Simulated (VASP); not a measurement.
# InSe: electron bands

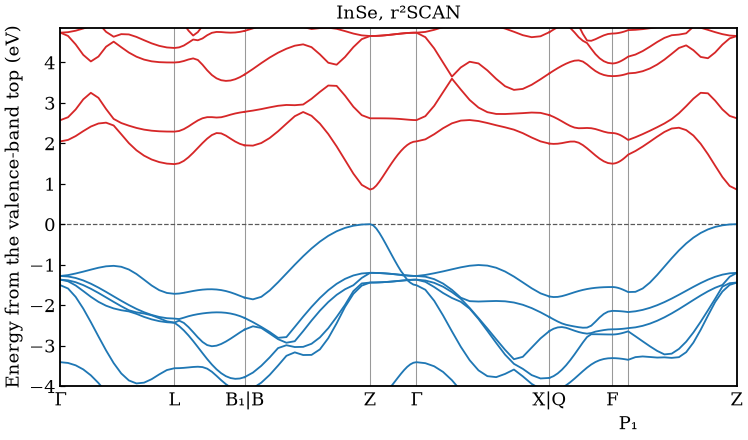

InSe (space group R3m, No. 160); a = 4.000 Å and c = 25.320 Å. These bands were computed with r²SCAN in VASP (4 × 4 × 4 k-points). Zero is the top of the valence band.

Both band edges lie at Z on this path. The smallest gap on the path, 0.86 eV, is a vertical one to within 0.01 eV. Spin–orbit coupling is left out; with In in the crystal it would split and shift some of these bands, gaps included.

| point | highest filled (eV) | lowest empty (eV) | difference (eV) |
| --- | --- | --- | --- |
| Γ | −1.28 | 2.05 | 3.33 |
| L | −1.72 | 1.48 | 3.20 |
| B₁ | −1.81 | 1.95 | 3.76 |
| B | −1.81 | 1.95 | 3.76 |
| Z | 0.00 | 0.86 | 0.86 |
| X | −1.79 | 1.99 | 3.78 |
| Q | −1.79 | 1.99 | 3.78 |
| F | −1.55 | 1.50 | 3.05 |
| P₁ | −1.68 | 1.72 | 3.40 |

Measured cost: 7 min on 8 MPI ranks of Intel Xeon 6975P-C (Granite Rapids), shared host (VASP, SCF and bands, r2SCAN, InSe, 4 atoms, k-mesh 4×4×4, cutoff 400 eV).
